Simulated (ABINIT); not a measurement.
# MgF2 (Sellaite): Bethe-Salpeter spectra with ABINIT

Aim: the absorption spectrum of MgF2 (Sellaite) with electron-hole interaction, and what each part of the kernel does.

Method: PBE and many-body steps on it, plane waves, in ABINIT 10.8.3.

## Step 1: Set-up

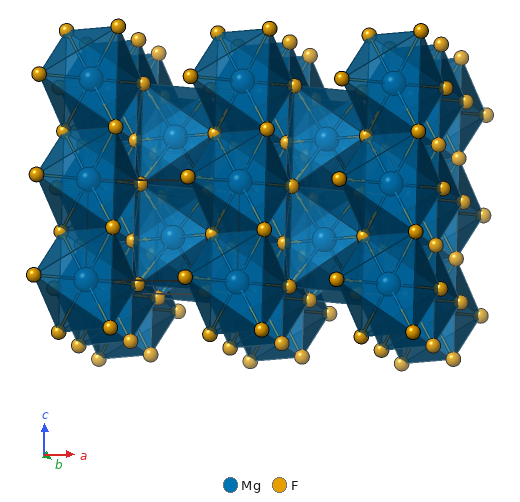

The starting structure, seen slightly off an axis (magnesium blue, fluorine orange). 2×2×2 cells are drawn. Some periodic images of atoms are drawn too.

The cell and positions come from the Crystallography Open Database and are kept as given unless a step says otherwise.

## Step 2: Empty states on the mesh, 4×4×4 mesh, 74 bands

This step: ABINIT 10.8.3; DFT, PBE, plane waves, norm-conserving pseudopotentials.

The sums over transitions need many empty states on a uniform mesh; this step solves for them.

The input, run.abi:

```
acell 3*1.0 Angstrom
rprim 
  4.625000000000 0.000000000000 0.000000000000
  0.000000000000 4.625000000000 0.000000000000
  0.000000000000 0.000000000000 3.052000000000
ntypat 2
znucl 12 9
natom 6
typat 1 1 2 2 2 2
xred 
  0.000000000000 0.000000000000 0.000000000000
  0.500000000000 0.500000000000 0.500000000000
  0.303000000000 0.303000000000 0.000000000000
  0.197000000000 0.803000000000 0.500000000000
  0.697000000000 0.697000000000 0.000000000000
  0.803000000000 0.197000000000 0.500000000000
pp_dirpath "pseudos"
pseudos "Mg.upf, F.upf"
ecut 38
ngkpt 4 4 4
nshiftk 1
shiftk 0 0 0
kptopt 1
chksymbreak 0
iscf -2
irdden 1
istwfk *1
nband 74
nbdbuf 6
tolwfr 1e-09
nstep 60
prtvol 0
indata_prefix "in"
outdata_prefix "out"
tmpdata_prefix "tmp"
```

Command:

```console
$ OMP_NUM_THREADS=1 mpirun -n 4 abinit run.abi > log
```

Numbers of over 12 decimals in the logs are rounded to 6 here.

The program printed:

```text
.Version 10.8.3 of ABINIT. v10.8.2 released Aug 2026.

 Symmetries : space group P4_2/m n m (#136); Bravais tP (primitive tetrag.)
[... echo of the input left out ...]
== DATASET  1 ==================================================================
-   mpi_nproc: 4, omp_nthreads: 1 (-1 if OMP is not activated)

--- !DatasetInfo
iteration_state: {dtset: 1, }
dimensions: {natom: 6, nkpt: 18, mband: 74, nsppol: 1, nspinor: 1, nspden: 1, mpw: 4960, }
cutoff_energies: {ecut:  38.0, pawecutdg:  -1.0, }
[...]
1.39222    1.41490    1.41490    1.43053    1.43881    1.48100    1.49167    1.50396
   1.51238    1.51238    1.53911    1.59574    1.59574    1.68597    1.71933    1.76466
   1.76506    1.78507
 prteigrs : prtvol=0 or 1, do not print more k-points.

== END DATASET(S) ==============================================================
================================================================================

 -outvars: echo values of variables after computation  --------
            nband          74
             nkpt          18
          spgroup         136
 [... the other variables as echoed above ...]

 Calculation completed.
```

Elapsed: 58 s, on 4 MPI ranks of Intel Xeon Platinum 8259CL at 2.50GHz (Skylake/Cascade Lake), shared host; peak memory 0.41 GiB; 3.9 min of CPU time.

Numbers from this step:

- gap: 7.152 eV
- k of the valence top: 0, 0, 0
- k of the conduction bottom: 0, 0, 0
- least direct gap: 7.152 eV
- k points computed: 18
- lowest point of the top converged band, above the valence top: 42.80 eV

On this mesh the gap is 7.152 eV.

The density comes from a self-consistent run that is not shown.

## Step 3: Screening, 4×4×4 mesh, 68 bands, screening to 98 eV

The RPA dielectric matrix is built and inverted for each q.

This step: RPA screening on PBE, plane waves, norm-conserving pseudopotentials.

Edit run.abi of step 2 so:

```diff
@@ -24,10 +24,11 @@
 chksymbreak 0
-iscf -2
-irdden 1
 istwfk *1
-nband 74
-nbdbuf 6
-tolwfr 1e-09
-nstep 60
-prtvol 0
+occopt 1
+irdwfk 1
+optdriver 3
+nband 68
+ecuteps 3.6
+inclvkb 2
+awtr 1
+symchi 1
 indata_prefix "in"
```

The program printed:

```text
.Version 10.8.3 of ABINIT. v10.8.2 released Aug 2026.

 Symmetries : space group P4_2/m n m (#136); Bravais tP (primitive tetrag.)
[... echo of the input left out ...]
== DATASET  1 ==================================================================
-   mpi_nproc: 4, omp_nthreads: 1 (-1 if OMP is not activated)

--- !DatasetInfo
iteration_state: {dtset: 1, }
dimensions: {natom: 6, nkpt: 18, mband: 68, nsppol: 1, nspinor: 1, nspden: 1, mpw: 4960, }
cutoff_energies: {ecut:  38.0, pawecutdg:  -1.0, }
[...]
--------------------------------------------------------------------------------
[... chi0 elements left out ...]
 For q-point:  0.000010 0.000020 0.000030
  dielectric constant =   1.9293
  dielectric constant without local fields =   2.0020

  Average fulfillment of the sum rule on Im[epsilon] for q-point    1 :     28.75  [%]
[... wings left out ...]
  q-point number  2        q = ( 0.250000, 0.000000, 0.000000) [r.l.u.]
--------------------------------------------------------------------------------
[... chi0 elements left out ...]
  Average fulfillment of the sum rule on Im[epsilon] for q-point    2 :     40.48  [%]

 [... 16 further q-points ...]
```

The job ended after 3.6 min (4 MPI ranks; peak memory 1.5 GiB; 14 min of CPU time).

Numbers from this step:

| Property | Result |
| --- | --- |
| ε∞ with local fields, on this mesh, along the program's q direction | 1.929 |
| the same without local fields | 2.002 |
| plasma frequency | 31.84 eV |
| plane waves in the screening matrix | 145 |

Local fields lower ε∞ by 4 %. On a Γ-centred mesh this coarse the value itself is usually too large, while a short band sum pulls it down.

## Step 4: Self-energy, 4×4×4 mesh, 68 bands, screening to 98 eV

The self-energy is evaluated for the states that the input lists, and the levels follow from it, in one-shot runs by the linearised quasiparticle equation.

This step: G0W0 on PBE, plane waves, norm-conserving pseudopotentials.

Edit run.abi of step 3 so:

```diff
@@ -27,8 +27,15 @@
 irdwfk 1
-optdriver 3
+optdriver 4
 nband 68
+gwcalctyp 0
+ecutsigx 38
+symsigma 1
+nkptgw 1
+kptgw 
+  0.0000000000 0.0000000000 0.0000000000
+bdgw 
+  22 27
 ecuteps 3.6
-inclvkb 2
-awtr 1
-symchi 1
+irdscr 1
+ppmodel 1
 indata_prefix "in"
```

The program printed:

```text
.Version 10.8.3 of ABINIT. v10.8.2 released Aug 2026.

 Symmetries : space group P4_2/m n m (#136); Bravais tP (primitive tetrag.)
[... echo of the input left out ...]
== DATASET  1 ==================================================================
-   mpi_nproc: 4, omp_nthreads: 1 (-1 if OMP is not activated)

--- !DatasetInfo
iteration_state: {dtset: 1, }
dimensions: {natom: 6, nkpt: 18, mband: 68, nsppol: 1, nspinor: 1, nspden: 1, mpw: 4960, }
cutoff_energies: {ecut:  38.0, pawecutdg:  -1.0, }
[...]
25   7.219 -11.043  -6.580  -2.524   0.903  -0.108  -9.294   1.750   8.969
       26  12.373 -10.209  -5.029  -2.763   0.901  -0.110  -8.032   2.177  14.550
       27  12.373 -10.209  -5.029  -2.763   0.901  -0.110  -8.032   2.177  14.550

== END DATASET(S) ==============================================================
================================================================================

 -outvars: echo values of variables after computation  --------
           etotal      0.0000000000E+00
            nband          68
             nkpt          18
          spgroup         136
 [... the other variables as echoed above ...]

 Calculation completed.
```

It took 11 s on 4 MPI ranks; peak memory 1.3 GiB.

Numbers from this step:

```
G0W0 gap on the points computed              : 11.30 eV
starting gap on the mesh                     : 7.152 eV
k of the valence top                         : 0, 0, 0
k of the conduction bottom                   : 0, 0, 0
least direct G0W0 gap on the computed points : 11.30 eV
```

The gap on the mesh goes from 7.15 eV to 11.30 eV, a correction of +4.15 eV.

The gap opens by 4.151 eV; the next steps shift the empty bands rigidly by 4.151 eV.

## Step 5: Excitons

Optical absorption needs the electron-hole interaction, solved here in a basis of vertical transitions on the mesh.

This step: Bethe-Salpeter equation on PBE with a scissors shift, plane waves, norm-conserving pseudopotentials.

Edit run.abi of step 4 so:

```diff
@@ -27,15 +27,17 @@
 irdwfk 1
-optdriver 4
-nband 68
-gwcalctyp 0
-ecutsigx 38
-symsigma 1
-nkptgw 1
-kptgw 
-  0.0000000000 0.0000000000 0.0000000000
-bdgw 
-  22 27
+optdriver 99
+bs_calctype 1
+mbpt_sciss 4.151 eV
+bs_loband 16
+nband 28
+bs_exchange_term 1
+bs_coulomb_term 11
+bs_coupling 0
+bs_algorithm 1
+bs_freq_mesh 0 17 0.1 eV
+zcut 0.15 eV
 ecuteps 3.6
+ecutwfn 19
+inclvkb 2
 irdscr 1
-ppmodel 1
 indata_prefix "in"
```

The program printed:

```text
.Version 10.8.3 of ABINIT. v10.8.2 released Aug 2026.

 Symmetries : space group P4_2/m n m (#136); Bravais tP (primitive tetrag.)
[... echo of the input left out ...]
== DATASET  1 ==================================================================
-   mpi_nproc: 4, omp_nthreads: 1 (-1 if OMP is not activated)

--- !DatasetInfo
iteration_state: {dtset: 1, }
dimensions: {natom: 6, nkpt: 18, mband: 28, nsppol: 1, nspinor: 1, nspden: 1, mpw: 1756, }
cutoff_energies: {ecut:  19.0, pawecutdg:  -1.0, }
electrons: {nelect:   4.80000000E+01, charge:   0.00000000E+00, occopt:   1.00000000E+00, tsmear:   1.00000000E-02, }

 Exciton: Calculation of dielectric properties by solving the Bethe-Salpeter equation
 in frequency domain and reciprocal space on a transitions basis set.
 Based on a program developed by L. Reining, V. Olevano, F. Sottile,
 S. Albrecht, and G. Onida. Incorporated in ABINIT by M. Giantomassi.

.Using double precision arithmetic ; gwpc =  8

[... cell and pseudopotentials left out ...]
--------------------------------------------------------------------------------

 ==== K-mesh for the wavefunctions ====
 Number of points in the irreducible wedge :    18
[... list of points left out ...]
 Together with 16 symmetry operations and time-reversal symmetry
 yields    64 points in the full Brillouin Zone.

 ==== Q-mesh for the screening function ====
 Number of points in the irreducible wedge :    18
[... list of points left out ...]
 Together with 16 symmetry operations and time-reversal symmetry
 yields    64 points in the full Brillouin Zone.

 vcoul_init : cutoff-mode = AUXILIARY_FUNCTION
 q-points for optical limit:   1
     1)      0.000010    0.000020    0.000030
 setmesh: FFT mesh size selected  =    30x   30x   20
          total number of points  =        18000

 ==== Fundamental parameters for the solution of the Bethe-Salpeter equation: ====
 Algorithm: Direct diagonalization.
 Dimension of the v, W matrices,  npweps  = 145
 Cutoff for the wavefunctions,    npwwfn  = 1731
 Number of k-points in the IBZ,   nkibz   = 18
 Highest empty band included,     nband   = 28
 === Spin UP ===
 Number of resonant transitions          2304
 Lowest occupied state                   16
 Highest occupied state                  24
 Lowest unoccupied state                 25
 Highest unoccupied state                28
 Minimum frequency [eV]           Emin    =   0.00
 Maximum frequency [eV]           Emax    =  17.00
 Frequency step [eV]              dE      =   0.10
 Lorentzian broadening [eV]       eta     =   0.15
 RPA L0 with KS energies and KS wavefunctions
 Scissors operator energy [eV] =          4.15
 Local fields effects (v term) included
 Excitonic effects (W term) included
 Full W_GG' included
 W is read from an external SCR file
 Resonant-only calculation (Hermitian case)

 Calculating epsilon_Macro(q-->0,w), along the following directions:
 q = (  1.391012  0.000000  0.000000) [r.l.u.]
 q = (  0.000000  1.391012  0.000000) [r.l.u.]
 q = (  0.000000  0.000000  0.917917) [r.l.u.]
 q = (  1.391012  0.000000  0.000000) [r.l.u.]
 q = (  0.000000  1.391012  0.000000) [r.l.u.]
 q = (  0.000000  0.000000  0.917917) [r.l.u.]
 Number of electrons calculated from density =   47.8596; Expected =   48.0000
 average of density, n =  0.108634
 r_s =    1.3001
 omega_plasma =   31.7935 [eV]

. Writing resonant excitonic Hamiltonian on file out_BSR; file size=   0.04 [Gb].
 Direct diagonalization of the resonant excitonic Hamiltonian, Matrix size= 2304
. Using LAPACK sequential version.
 Excitonic eigenvalues in eV up to n=   32
   9.61399  10.00317  10.00830  10.34511  10.64249  10.75029  10.75141  10.94583
  10.95046  10.99535  10.99942  11.12806  11.15446  11.19966  11.36157  11.43807
  11.46999  11.52920  11.55595  11.56250  11.57534  11.59868  11.60510  11.64801
  11.65981  11.67620  11.78287  11.78306  11.79863  11.81033  11.81965  11.83790

 First excitonic eigenvalue=    9.61 [eV]
 Last  excitonic eigenvalue=   20.51 [eV]

 GW  direct gap      11.30  0.00 [eV]
 EXC direct gap       9.61  0.00 [eV]
 EXC binding energy   1.69  0.00 [eV]

 Excitonic eigenvalues up to the GW energy gap [eV]
  1 (  9.61  0.00)
  2 ( 10.00  0.00)
  3 ( 10.01  0.00)
  4 ( 10.35  0.00)
  5 ( 10.64  0.00)
  6 ( 10.75  0.00)
[...]
12 ( 11.13  0.00)
 13 ( 11.15  0.00)
 14 ( 11.20  0.00)

 Macroscopic dielectric function:
 omega [eV] <KS_RPA_nlf>  <GW_RPA_nlf>  <BSE>
   0.0000   1.4342   0.0000   1.3214   0.0000   1.4141   0.0000
   0.1000   1.4342   0.0001   1.3214   0.0000   1.4142   0.0001
   0.2000   1.4343   0.0002   1.3214   0.0001   1.4143   0.0002
   0.3000   1.4345   0.0003   1.3215   0.0001   1.4144   0.0003
   0.4000   1.4347   0.0004   1.3216   0.0002   1.4146   0.0003
   0.5000   1.4350   0.0005   1.3217   0.0002   1.4149   0.0004
   0.6000   1.4354   0.0006   1.3218   0.0002   1.4152   0.0005
   0.7000   1.4358   0.0007   1.3220   0.0003   1.4155   0.0006
   0.8000   1.4363   0.0008   1.3222   0.0003   1.4160   0.0007
   0.9000   1.4369   0.0009   1.3224   0.0003   1.4165   0.0008

 Writing KS-RPA macroscopic dielectric function without local fields to file: out_RPA_NLF_MDF
 Writing GW-RPA macroscopic dielectric function without local fields to file: out_GW_NLF_MDF
 Writing EXC Macroscopic dielectric function to file: out_EXC_MDF

== END DATASET(S) ==============================================================
================================================================================

 -outvars: echo values of variables after computation  --------
           etotal      0.0000000000E+00
            nband          28
             nkpt          18
          spgroup         136
 [... the other variables as echoed above ...]

 Calculation completed.
```

Wall time 5.2 min (4 MPI ranks); peak memory 0.69 GiB; 21 min of CPU time.

This step gave:

```yaml
direct_gap_of_the_transition_levels: 11.30 eV
transitions_in_the_window: 2304
first_strong_exciton_over_a_fiftieth_of_the_strongest_listed: 10.00 eV
lowest_state: 9.614 eV
binding_of_the_lowest_state_below_the_direct_gap: 1.689 eV
coulomb_term_of_one_mesh_cell: 1.316 eV
```

The binding is 1.3 times the screened Coulomb term of one mesh cell (1.32 eV), so it is not shown settled.

The lowest state lies at 9.614 eV, 1.689 eV under the direct gap.

Lines within 3 meV are set at the lowest of them, and the highest group, which the list may cut short, is left out; lines within 3 meV are set at the lowest of them, and the highest group, which the list may cut short, is left out. Lines of the exciton spectrum (strongest = 100):

```
position (eV)  lines merged  oscillator strength, relative
        9.614             1                            0.0
       10.003             1                             73
       10.008             1                             71
       10.345             1                            100
       10.643             1                            0.0
       10.750             2                            0.0
       10.946             1                            2.0
       10.950             1                            2.7
       10.995             1                             27
       10.999             1                             28
       11.128             1                            0.0
       11.155             1                            0.1
       11.200             1                            0.0
```

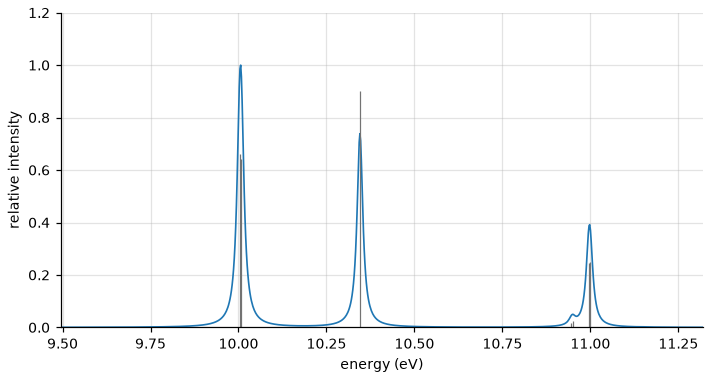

The exciton spectrum, broadened with Lorentzians of width 0.020 eV; bars mark the lines.

The ε₂ has structure finer than the step of the table below, so its rows give means over 1 eV, whole bins alone (the curve runs from 0 to 16.9 eV). Peaks (eV: height): BSE 10.0: 3.06, 11.0: 1.44, 15.1: 0.980; no electron-hole interaction 12.9: 0.698, 14.1: 1.18, 14.6: 1.31, 15.3: 0.960, 15.7: 1.03, 16.1: 1.03; Kohn-Sham, no shift 9.9: 1.27, 10.4: 1.27, 11.6: 1.07, 13.0: 1.45, 14.1: 2.00, 15.5: 1.22.

Mean over the three Cartesian directions of q; broadening 0.15 eV; transition window only. Limits: finite bands, cutoff and mesh; coarse k mesh; exciton not shown settled in the k mesh. Table of ε₂ by photon energy; means over each step:

```
photon energy (eV)      BSE  no electron-hole interaction  Kohn-Sham, no shift
                 1   8.7e-4                        3.9e-4              0.00104
                 2  0.00183                        7.9e-4              0.00215
                 3  0.00298                       0.00124              0.00357
                 4  0.00449                       0.00176              0.00558
                 5  0.00671                       0.00240              0.00884
                 6   0.0103                       0.00324               0.0159
                 7   0.0172                       0.00440               0.0773
                 8   0.0346                       0.00610                0.286
                 9    0.124                       0.00898                0.579
                10     1.72                        0.0150                0.903
                11     1.02                        0.0490                0.810
                12    0.865                         0.262                0.927
                13    0.729                         0.535                 1.16
                14    0.712                         0.819                 1.55
                15    0.821                         0.867                0.890
                16    0.737                         0.923                0.692
```

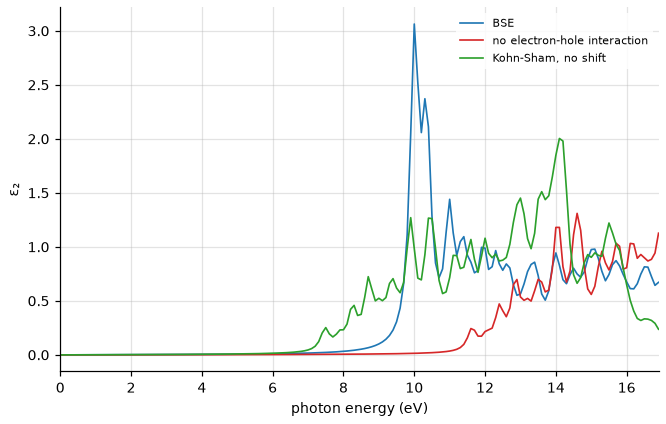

ε₂, plotted against photon energy.

(Continued in part 2 of 3.)

[Paths, hosts, dates, memory and timing lines, banners, echoed tables and standing remarks are left out of the program output.]

[Logs are printed without paths, hosts, clocks, repeated set-up lines and the standing remarks that a program may print on its own settings, such as how far it seeks lower states.]

[Runs of the session that timed out or met a known fault of the program may be left out.]

[Hosts, paths, dates, database ids (printed as entryN), source tags and the programs' standing remarks are cut or masked in the printed files.]

[G0W0 gaps are taken among the corrected bands and points alone; a level outside them can change the order at an edge.]

[Where the unnamed code stands beside ABINIT at settings called matched, ABINIT's density can come from a denser mesh and the files from another edition; pairs whose starting gaps differed by over 0.03 eV were left out, so agreement reads better than it is.]
